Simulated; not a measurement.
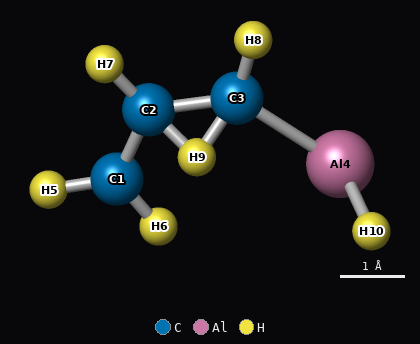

The input geometry (ball-and-stick view, seen at a tilt; atoms are numbered from 1 in the order of the input). Sticks mark near contacts. Bond lengths as drawn: Al–C 2.02 Å, Al–H 1.57 Å, C–C 1.37 to 1.40 Å and C–H 1.06 to 1.12 Å.

## Geometry relaxation, with input and output: C₃H₆Al (charge +1) (part 1 of 2)

- system: C₃H₆Al, charge +1
- method: RKS PBE-D4/def2-SVP

Figures and captions count atoms from 1; the log counts them from 0 in places.

What the program printed:
```
Functional definition: PBE
  name "PBE"
  cite "Perdew, Burke & Ernzerhof, Phys. Rev. Lett. 77, 3865 (1996) doi:10.1103/PhysRevLett.77.3865"
  parent pbe
  parameter kappa = 0.804
  parameter beta = 0.06672455060314922
  exchange = pbe_x(kappa = kappa, mu = beta*pi^2/3)
  correlation = pbe_c(beta = beta)
1015 factors; their error is unknown
mean field evaluation 1: about -9754.7733 eV, gradient 8.8e1 eV
mean field evaluation 2: about -9504.7338 eV, gradient 2.3e2 eV
mean field evaluation 4: about -9760.3943 eV, gradient 6.5e1 eV
mean field evaluation 8: about -9779.6378 eV, gradient 1.8e0 eV
mean field evaluation 16: about -9779.5999 eV, gradient 2.9e-3 eV
mean field -9779.59985732 eV, -359.3936659056 hartree, gradient 2.4e-5 eV, S^2 0.000000; 1 other end points of the search recorded, 0 dependent functions left out
the calculation of the forces begins
reference -9779.59989636 eV, -359.3936673403 hartree; 18, 18 occupied and 72, 72 virtual orbitals, 1015 factors
relax step   1: F+E_penalty+E_count = -9779.76214340 eV  Δ(F+E_penalty+E_count) = +0.000e0 eV  max|allowed force component| = 6.363e0 eV/Å  Δτ_max = 0.0000 Å  (53 SCF iters, accepted)
these checks for a lower state are left out or cut short: starts, cluster_reference, orbital_swaps, neighbouring_geometries, increment
1015 factors; their error is unknown
mean field evaluation 32: about -9781.0188 eV, gradient 2.1e-3 eV
mean field -9781.01881723 eV, -359.4458117206 hartree, gradient 2.1e-5 eV, S^2 0.000000; 0 other end points of the search recorded, 0 dependent functions left out
[... from here on the field's lines of each further geometry are left out, up to the last ...]
relax step   2: F+E_penalty+E_count = -9781.17902724 eV  Δ(F+E_penalty+E_count) = -1.417e0 eV  max|allowed force component| = 3.812e0 eV/Å  Δτ_max = 0.1950 Å  (38 SCF iters, accepted)
relax step   3: F+E_penalty+E_count = -9782.10163166 eV  Δ(F+E_penalty+E_count) = -9.226e-1 eV  max|allowed force component| = 2.353e0 eV/Å  Δτ_max = 0.1944 Å  (38 SCF iters, accepted)
relax step   4: F+E_penalty+E_count = -9782.70915969 eV  Δ(F+E_penalty+E_count) = -6.075e-1 eV  max|allowed force component| = 2.374e0 eV/Å  Δτ_max = 0.1949 Å  (31 SCF iters, accepted)
relax step   5: F+E_penalty+E_count = -9783.27800905 eV  Δ(F+E_penalty+E_count) = -5.688e-1 eV  max|allowed force component| = 2.593e0 eV/Å  Δτ_max = 0.1958 Å  (31 SCF iters, accepted)
relax step   6: F+E_penalty+E_count = -9783.74218285 eV  Δ(F+E_penalty+E_count) = -4.642e-1 eV  max|allowed force component| = 1.526e0 eV/Å  Δτ_max = 0.1981 Å  (31 SCF iters, accepted)
relax step   7: F+E_penalty+E_count = -9783.97223226 eV  Δ(F+E_penalty+E_count) = -2.300e-1 eV  max|allowed force component| = 1.140e0 eV/Å  Δτ_max = 0.2000 Å  (30 SCF iters, accepted)
relax step   8: F+E_penalty+E_count = -9784.17337190 eV  Δ(F+E_penalty+E_count) = -2.011e-1 eV  max|allowed force component| = 4.840e-1 eV/Å  Δτ_max = 0.1972 Å  (29 SCF iters, accepted)
relax step   9: F+E_penalty+E_count = -9784.25218888 eV  Δ(F+E_penalty+E_count) = -7.882e-2 eV  max|allowed force component| = 9.714e-1 eV/Å  Δτ_max = 0.1948 Å  (32 SCF iters, accepted)
relax step  10: F+E_penalty+E_count = -9784.35316778 eV  Δ(F+E_penalty+E_count) = -1.010e-1 eV  max|allowed force component| = 5.533e-1 eV/Å  Δτ_max = 0.2000 Å  (31 SCF iters, accepted)
relax step  11: F+E_penalty+E_count = -9784.41970318 eV  Δ(F+E_penalty+E_count) = -6.654e-2 eV  max|allowed force component| = 3.461e-1 eV/Å  Δτ_max = 0.1952 Å  (29 SCF iters, accepted)
relax step  12: F+E_penalty+E_count = -9784.46804186 eV  Δ(F+E_penalty+E_count) = -4.834e-2 eV  max|allowed force component| = 2.951e-1 eV/Å  Δτ_max = 0.1960 Å  (28 SCF iters, accepted)
relax step  13: F+E_penalty+E_count = -9784.52872451 eV  Δ(F+E_penalty+E_count) = -6.068e-2 eV  max|allowed force component| = 3.274e-1 eV/Å  Δτ_max = 0.1950 Å  (27 SCF iters, accepted)
relax step  14: F+E_penalty+E_count = -9784.59622466 eV  Δ(F+E_penalty+E_count) = -6.750e-2 eV  max|allowed force component| = 3.533e-1 eV/Å  Δτ_max = 0.2000 Å  (27 SCF iters, accepted)
relax step  15: F+E_penalty+E_count = -9784.68286056 eV  Δ(F+E_penalty+E_count) = -8.664e-2 eV  max|allowed force component| = 2.852e-1 eV/Å  Δτ_max = 0.1951 Å  (28 SCF iters, accepted)
relax step  16: F+E_penalty+E_count = -9784.76011440 eV  Δ(F+E_penalty+E_count) = -7.725e-2 eV  max|allowed force component| = 5.413e-1 eV/Å  Δτ_max = 0.1954 Å  (29 SCF iters, accepted)
relax step  17: F+E_penalty+E_count = -9784.85679299 eV  Δ(F+E_penalty+E_count) = -9.668e-2 eV  max|allowed force component| = 5.340e-1 eV/Å  Δτ_max = 0.1958 Å  (29 SCF iters, accepted)
relax step  18: F+E_penalty+E_count = -9784.91377431 eV  Δ(F+E_penalty+E_count) = -5.698e-2 eV  max|allowed force component| = 4.761e-1 eV/Å  Δτ_max = 0.1958 Å  (29 SCF iters, accepted)
relax step  19: F+E_penalty+E_count = -9784.96493314 eV  Δ(F+E_penalty+E_count) = -5.116e-2 eV  max|allowed force component| = 3.214e-1 eV/Å  Δτ_max = 0.1056 Å  (29 SCF iters, accepted)
relax step  20: F+E_penalty+E_count = -9784.97828333 eV  Δ(F+E_penalty+E_count) = -1.335e-2 eV  max|allowed force component| = 2.991e-1 eV/Å  Δτ_max = 0.0780 Å  (30 SCF iters, accepted)
relax step  21: F+E_penalty+E_count = -9784.98181910 eV  Δ(F+E_penalty+E_count) = -3.536e-3 eV  max|allowed force component| = 7.455e-2 eV/Å  Δτ_max = 0.0301 Å  (31 SCF iters, accepted)
the calculation of the forces begins
reference -9784.83134098 eV, -359.5859193839 hartree; 18, 18 occupied and 72, 72 virtual orbitals, 1015 factors
relax step  22: F+E_penalty+E_count = -9784.98215521 eV  Δ(F+E_penalty+E_count) = -3.361e-4 eV  max|allowed force component| = 1.102e-2 eV/Å  Δτ_max = 0.0072 Å  (32 SCF iters, accepted)
1015 factors; their error is unknown
mean field evaluation 192: about -9784.8313 eV, gradient 3.2e-3 eV
```

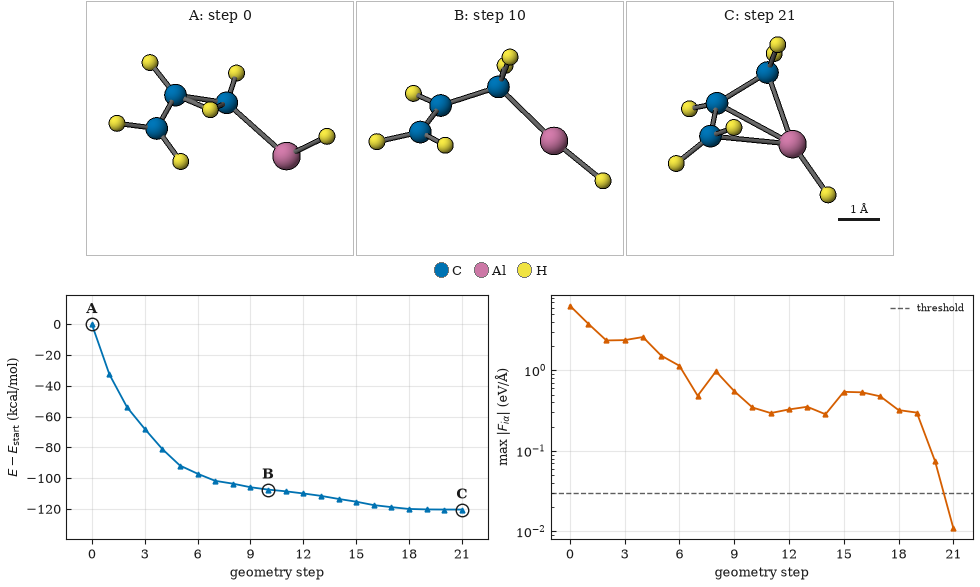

Frames of the relaxation (ball-and-stick view, seen at a tilt) above the curves, on which the letters mark them (the first geometry is step 0 here and step 1 in the log).

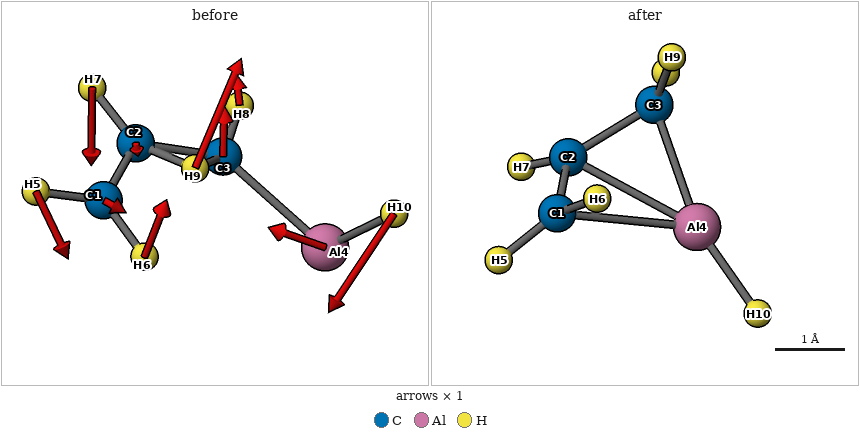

Before (left) and after (right) the relaxation, at one scale (ball-and-stick view, seen at a tilt). The red arrows give the displacements, at true length. Over 21 geometry steps the energy falls by 120.4 kcal/mol. Largest force component: 6.4 eV/Å at the start, 0.011 eV/Å at the end. H10 moves most after the best rigid fit: 1.78 Å. Largest moves by element: H 1.78 Å, Al 1.01 Å, C 0.79 Å. Among the contacts that change: C1–Al4 3.507 → 2.182 Å, C2–H9 1.060 → 2.196 Å, C2–Al4 3.157 → 2.167 Å, C2–C3 1.395 → 1.482 Å. New bonds form: C1–Al4 (3.51 → 2.18 Å), C2–Al4 (3.16 → 2.17 Å). Bonds break: C2–H9 (1.06 → 2.20 Å). Among the angles that change: C2–C3–H9 48.4° → 114.8°, C2–C3–Al4 134.4° → 76.4°, C3–Al4–H10 112.4° → 163.6°. (Atoms are counted from 1 in the order of the input.)

```
mean field -9784.83130248 eV, -359.5859179692 hartree, gradient 1.6e-5 eV, S^2 0.000000; 1 other end points of the search recorded, 0 dependent functions left out
the calculation of the forces begins
reference -9784.83134098 eV, -359.5859193839 hartree; 18, 18 occupied and 72, 72 virtual orbitals, 1015 factors
Total energy: -9784.98219371 eV, -359.5914631196 hartree
Atom 0 at    -0.770787     0.329833    -1.133679 Å, force    -0.010308    -0.004166    -0.003480 eV/Å
Atom 1 at    -0.197113    -0.842719    -0.660675 Å, force     0.011019    -0.002773     0.003726 eV/Å
Atom 2 at     1.156612    -0.821077    -0.057460 Å, force     0.001729    -0.004104     0.002340 eV/Å
Atom 3 at     0.272636     0.744757     0.737468 Å, force    -0.000171     0.005861    -0.003426 eV/Å
Atom 4 at    -1.813672     0.399857    -1.477799 Å, force     0.001771     0.008884    -0.001724 eV/Å
Atom 5 at    -0.111421     1.180918    -1.450678 Å, force     0.002285    -0.003179     0.004815 eV/Å
Atom 6 at    -0.853065    -1.718628    -0.489722 Å, force    -0.003470    -0.003619     0.001262 eV/Å
Atom 7 at     1.489526    -1.723769     0.480496 Å, force    -0.001384    -0.000480    -0.002043 eV/Å
Atom 8 at     1.957473    -0.424574    -0.721212 Å, force     0.000213     0.003528    -0.002919 eV/Å
Atom 9 at    -0.086330     1.965480     1.651960 Å, force    -0.001682     0.000049     0.001449 eV/Å
Dipole moment:    -0.025001     0.156511     0.167704 e Å
```

Trajectory as extended XYZ (Å, eV, eV/Å), 22 frames, from step=1 to step=22:
```
10
Properties=species:S:1:pos:R:3:forces:R:3 step=1 energy=-9779.76214
C    -0.7608    0.1169   -1.4807   -1.4279  -0.1882  -1.6247
C    -0.0855   -0.8754   -0.8297   -4.7577  -5.0538  -3.3767
C     0.4486   -0.6480    0.4392    0.7730  -0.3920   5.3628
Al    0.4842    0.9321    1.6954   -0.0567  -1.3336  -0.6331
H    -1.1856   -0.0337   -2.4693   -0.0184  -0.0409  -0.4785
H    -0.9009    1.0990   -1.0369   -0.2189   0.5729   0.2589
H     0.0283   -1.8405   -1.3155    0.4239  -0.4464  -0.3586
H     0.9642   -1.5309    0.8391    0.5116   0.1516   0.0803
H     0.3084    0.0277   -0.4388    4.6341   6.3634   0.5220
H     1.7429    1.8428    1.4759    0.1369   0.3669   0.2475
10
Properties=species:S:1:pos:R:3:forces:R:3 step=2 energy=-9781.17903
C    -0.7825    0.1140   -1.5408   -0.9244  -0.6599  -0.2590
C    -0.1728   -0.8990   -0.8210   -3.2694  -1.7257  -1.2986
C     0.5016   -0.6306    0.4404   -0.6577   0.4461   1.9335
Al    0.5312    0.8548    1.7249    0.3127  -0.6344  -0.6065
H    -1.2113   -0.0626   -2.5329    0.0276  -0.0617  -0.1636
H    -0.9261    1.1187   -1.1140    0.0557   0.1934  -0.0195
H    -0.1380   -1.9036   -1.2739    0.4100  -0.0290  -0.0668
H     1.0633   -1.4852    0.8504    0.4804   0.0940  -0.2504
H     0.4542    0.0654   -0.5091    3.8122   2.3165   0.4184
H     1.7242    1.9180    1.6548   -0.2471   0.0608   0.3126
10
Properties=species:S:1:pos:R:3:forces:R:3 step=3 energy=-9782.10163
C    -0.8367    0.1027   -1.5523   -0.3058  -0.6898   0.3236
C    -0.2613   -0.9158   -0.8057   -1.7022  -0.0839  -0.7341
C     0.4907   -0.6211    0.4569   -0.7653   0.6814  -0.8024
Al    0.5578    0.8062    1.7143    0.4843   0.1851  -0.2302
H    -1.2288   -0.0743   -2.5634   -0.0746  -0.0600   0.0116
H    -0.9251    1.1348   -1.1507    0.0289  -0.1310  -0.1434
H    -0.2031   -1.9251   -1.2655    0.1415   0.1352   0.2231
H     1.1130   -1.4502    0.8518    0.2807   0.1166  -0.3976
H     0.6439    0.0754   -0.5503    2.3528   0.0059   1.4387
H     1.6935    1.9576    1.7436   -0.4404  -0.1595   0.3107
10
Properties=species:S:1:pos:R:3:forces:R:3 step=4 energy=-9782.70916
C    -0.8784    0.0921   -1.5644   -0.0218  -0.6081   0.4341
C    -0.3289   -0.9196   -0.8090   -0.8888   0.2042  -0.4310
C     0.4615   -0.6098    0.4526    0.0082   0.5426  -2.3736
Al    0.5840    0.7908    1.6927    0.4558   0.6109   0.0312
H    -1.2559   -0.0880   -2.5805   -0.1634  -0.0572   0.0379
H    -0.9318    1.1347   -1.1790   -0.0170  -0.1970  -0.1731
H    -0.2443   -1.9341   -1.2499   -0.1154   0.0895   0.2814
H     1.1369   -1.4216    0.8169   -0.0443   0.1322  -0.3375
H     0.8351    0.0623   -0.5151    1.2093  -0.5126   2.2530
H     1.6656    1.9832    1.8144   -0.4225  -0.2045   0.2776
10
Properties=species:S:1:pos:R:3:forces:R:3 step=5 energy=-9783.27801
C    -0.9136    0.0776   -1.5753    0.0163  -0.3044   0.2473
C    -0.3756   -0.9207   -0.8244   -0.3296   0.1020   0.1138
C     0.4532   -0.5956    0.4142    0.5300   0.2998  -2.5930
Al    0.6096    0.7915    1.6626    0.2950   0.6131   0.1197
H    -1.2894   -0.1033   -2.5901   -0.2352  -0.0607  -0.0060
H    -0.9352    1.1255   -1.2059   -0.0591  -0.1578  -0.1575
H    -0.2876   -1.9447   -1.2297   -0.2410  -0.0155   0.2024
H     1.1390   -1.4062    0.7716   -0.2438   0.0652  -0.1933
H     1.0056    0.0660   -0.4190    0.5703  -0.4064   2.0248
H     1.6378    2.0002    1.8747   -0.3028  -0.1353   0.2419
10
Properties=species:S:1:pos:R:3:forces:R:3 step=6 energy=-9783.74218
C    -0.9404    0.0632   -1.5852   -0.2039   0.1258  -0.1790
C    -0.4080   -0.9202   -0.8402    0.4432  -0.0171   0.5898
C     0.4756   -0.5779    0.3447    0.4209  -0.0461  -1.5261
Al    0.6304    0.8011    1.6270    0.0393   0.3368   0.1183
H    -1.3309   -0.1203   -2.5933   -0.2887  -0.0640  -0.0200
H    -0.9404    1.1135   -1.2320   -0.0445  -0.0602  -0.1272
H    -0.3369   -1.9570   -1.2052   -0.2809  -0.0795   0.1091
H     1.1216   -1.4062    0.7324   -0.2798  -0.0060  -0.0897
H     1.1661    0.0808   -0.3039    0.3496  -0.1709   0.9141
H     1.6068    2.0130    1.9344   -0.1553  -0.0188   0.2108
10
Properties=species:S:1:pos:R:3:forces:R:3 step=7 energy=-9783.97223
C    -0.9295    0.0813   -1.5921   -0.1314   0.0885  -0.0986
C    -0.3779   -0.9042   -0.8616    0.1897  -0.1623   0.5206
C     0.5489   -0.6042    0.2966    0.4771  -0.0537  -1.1402
Al    0.6455    0.7740    1.6100    0.1320   0.6479   0.1568
H    -1.4738   -0.1243   -2.5264   -0.0689   0.0159   0.0615
H    -0.8251    1.1435   -1.2877   -0.0925  -0.1078  -0.1543
H    -0.4374   -1.9651   -1.1752   -0.1763   0.1604   0.1642
H     1.1273   -1.4727    0.6970   -0.2352   0.0242  -0.0913
H     1.3116    0.0328   -0.2736    0.2401  -0.1699   0.5152
H     1.4543    2.1289    1.9917   -0.3345  -0.4432   0.0661
```

The run behind this (10 atoms in its input) took 25 s of wall time on 2 threads of Intel Xeon at 2.3 GHz. The command was `dft run in.yaml --threads 2 --pin off --events-out ev --progress --plain --max-ram 4352MiB`. The host was shared, so the time is rough. The program was a development build.
